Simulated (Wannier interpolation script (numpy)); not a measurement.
# Spin Hall conductivity of MoSi₂

MoSi₂, tetragonal, space group I4/mmm (No. 139); a = 3.200 Å and c = 7.861 Å. The sum runs over 78 × 78 × 78 k-points of a Wannier model, built from a PBE run with spin–orbit coupling in the unnamed code on 6 × 6 × 6 points, with Fermi occupations at 300 K. The component σ^z_xy gives the flow along x of spin along z when the field points along y; the unit is (ħ/e) S/cm, and numbers given in ħ/2e are twice as large. Here x lies along a and z along c.

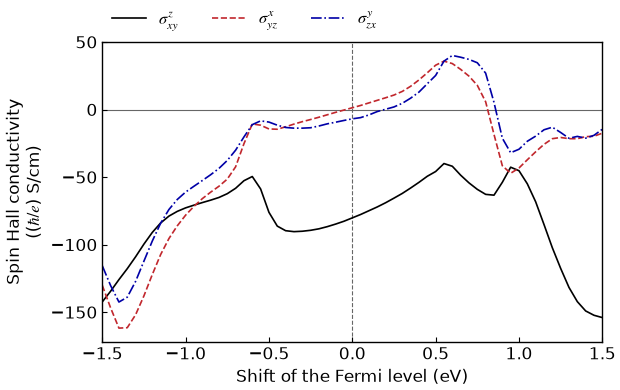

At the Fermi level the component σ^z_xy is −80 (ħ/e) S/cm. Within 0.1 eV to either side it lies between −85 and −75 (ħ/e) S/cm. σ^z_xy keeps its sign over the range shown. σ^z_xy lies farthest from zero at +1.50 eV, the edge of the range, with −154 (ħ/e) S/cm. Quantum ESPRESSO, with its own potentials, gives −79 (ħ/e) S/cm for the same cell (σ^z_xy). Small kinks in the curve can come from the finite mesh. The other components shown are σ^x_yz = 1 and σ^y_zx = −7 (ħ/e) S/cm at the Fermi level, so the response depends on how spin and current lie to the crystal axes. The horizontal axis shifts the Fermi level through fixed bands, a rough stand-in for doping or alloying. The sum holds the intrinsic contribution only, without scattering.

Values given without a source come from calculations.

Cost of the run (Wannier interpolation script, sums over meshes up to 78×78×78, PBE, spin-orbit, Si2Mo, 3 atoms, k-mesh 6×6×6, cutoff 870 eV): 4.2 min of wall time on 4 threads of Intel Xeon at 2.70GHz, shared host. The earlier runs whose files it reads are not counted.
